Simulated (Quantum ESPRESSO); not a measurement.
# SiC (Moissanite 3C): electronic free energy of the static lattice less the lowest against volume, fitted and tested on a withheld row

System: SiC (Moissanite 3C), 1 Si and 1 C in the cell, space group F-43m. From the study “SiC (Moissanite 3C): pressure coefficients of the zone-centre modes”.

Method: DFT LDA, scalar-relativistic, plane waves, PseudoDojo norm-conserving pseudopotentials (Quantum ESPRESSO 7.5). Settings shared by all rows: cutoff 90 Ry, 12×12×12 k-mesh, fixed occupations, SCF threshold 1.00e-12 Ry.

Each row is one run; the cell is scaled evenly and the fractional positions agree within 0.0002.

Computed values, one withheld (times on 4 MPI ranks of Arm Neoverse V1, shared host):

```csv
volume (Å³/atom),electronic free energy of the static lattice less the lowest (meV/atom),time
9.3776,43.48,7.4 s
9.5059,?,9.1 s
9.6425,17.13,6.3 s
9.7888,8.00,7.4 s
9.9462,2.11,7.5 s
10.116,0.00,9 s
10.302,2.33,9.6 s
```

Q: Choose a law, fit it, and give the withheld electronic free energy of the static lattice less the lowest (volume = 9.5059 Å³/atom).

**Law.** Energy against volume follows the Birch–Murnaghan form, which is a polynomial in the Eulerian strain: third order, a cubic in t = (V/9.7888)^(−2/3) − 1. In symbols, E = c0 + c1 t + c2 t² + c3 t³, with electronic free energy of the static lattice less the lowest in meV/atom.

**Fit.** Least squares on 6 rows gives c0 = 8.0006, c1 = 734.935, c2 = 16840 and c3 = -1458.12.

```csv
volume (Å³/atom),t,computed,fit,computed − fit
9.3776,0.029023,43.48,43.480,0.000
9.6425,0.01009,17.13,17.129,0.001
9.7888,0,8.00,8.001,-0.001
9.9462,-0.010578,2.11,2.112,-0.002
10.116,-0.021681,0.00,-0.003,0.003
10.302,-0.033492,2.33,2.331,-0.001
```

The slope vanishes at t = -0.02176, so the minimum lies at V = 9.7888 × (1 + t)^(−3/2) = 10.12 Å³/atom. There B = V d²E/dV² = (4/9)(1 + t)² (d²E/dt²) / V = 228 GPa.

**Prediction.** At volume = 9.5059 Å³/atom, t = 0.019743, so the law predicts 29.063 meV/atom. The computed value is 29.07 meV/atom, within one unit of its last digit of the prediction. The row lies between fitted rows, so this is an interpolation. The miss is of the size of the rounding of the printed values.

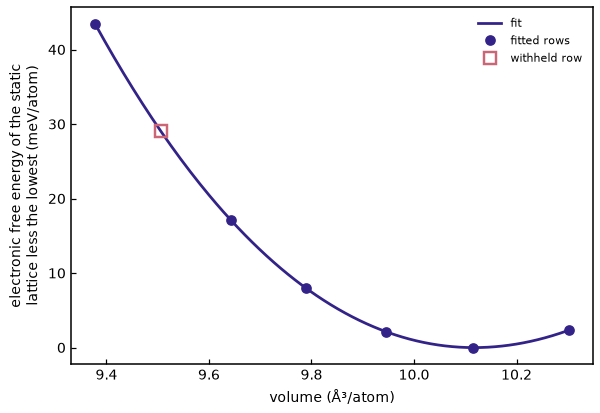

The rows, the fitted law and the withheld row.

[Host names and launcher messages were left out of these logs when they were recorded.]

[Logs are printed without paths, hosts, clocks, repeated set-up lines and the standing remarks that a program may print on its own settings, such as how far it seeks lower states.]

[Hosts, paths, dates, database ids (printed as entryN), source tags and the programs' standing remarks are cut or masked in the printed files.]
